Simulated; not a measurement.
# Ga: electron bands

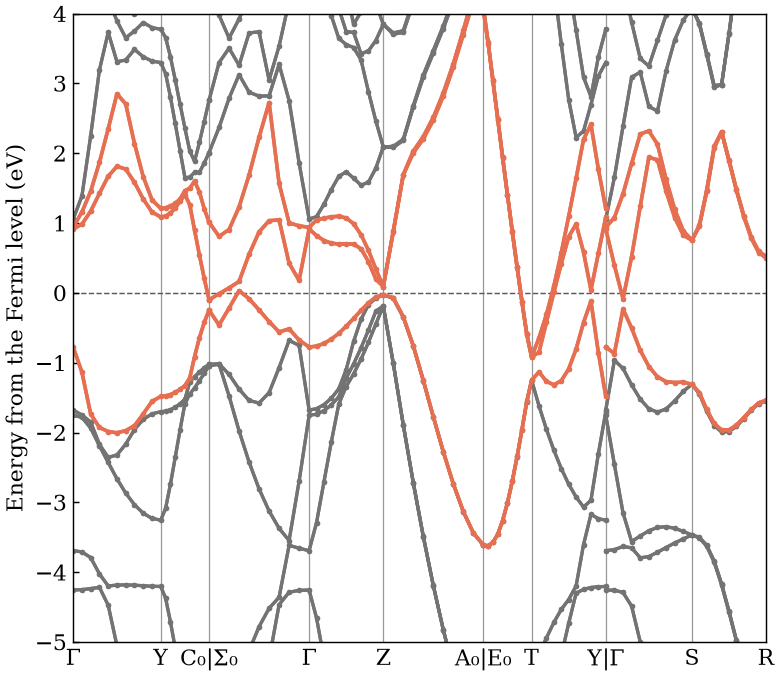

Gallium (Ga) (space group Cmce, No. 64), a = 4.523 Å, b = 7.661 Å and c = 4.524 Å. These bands were taken from a PBE calculation with spin–orbit coupling by the program (a plane-wave cutoff of 420 eV and 10 × 10 × 8 k-points). Dots are the computed points. Zero is the Fermi level.

There is no gap: three bands pass through the Fermi level on the path, each holding both spins. The lowest of them runs from −3.62 eV between E₀ and T (about 10 % of the way from E₀) to 0.03 eV between Σ₀ and Γ (about 30 % of the way from Σ₀). Another, higher up, runs from −0.92 eV at T to 4.18 eV between A₀ and Z (about 10 % of the way from A₀).

Measured cost: 8.7 min on 2 threads of Arm Neoverse V2, shared host (SCF, bands and DOS, PBE, spin-orbit, Ga, 4 atoms, k-mesh 10×10×8, cutoff 420 eV, dense mesh 16×16×14).
